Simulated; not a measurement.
# V₂O₃: crystal structure

V₂O₃, trigonal, space group R3̄c (No. 167), a = 4.775 Å and c = 14.227 Å. The picture shows the structure after relaxing cell and atoms with PBEsol.

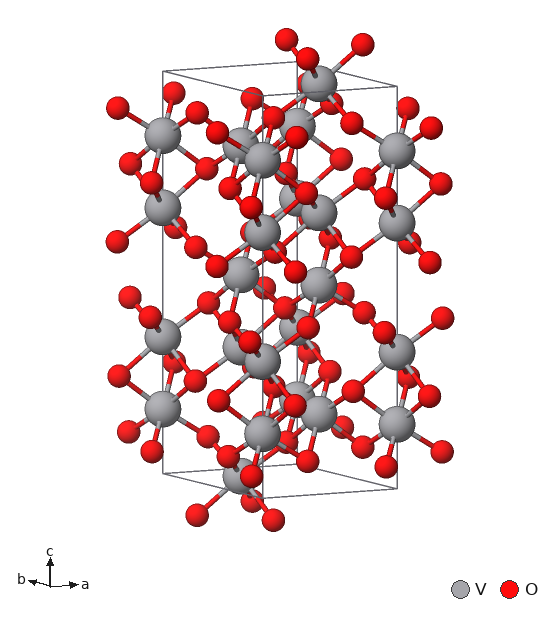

The frame is the conventional cell. Atoms beyond the cell are drawn where they complete the neighbours of those inside.

**By how many O atoms is V surrounded, and in which shape?** Six O, at the corners of an octahedron, 1.95–2.01 Å away.

**And seen from O: to which atoms is it bound?** To four V.

**Which formula do these two numbers give?** Each V has 6 bonds to O and each O has 4 to V, so there are 6/4 O for each V: V₂O₃.

Cost of the run (cell relaxation, PBEsol, spin-polarised, V2O3, 10 atoms, k-mesh 10×10×8, cutoff 420 eV): 6.6 min of wall time on 4 threads of Intel Xeon Platinum 8259CL at 2.50GHz (Skylake/Cascade Lake), shared host.
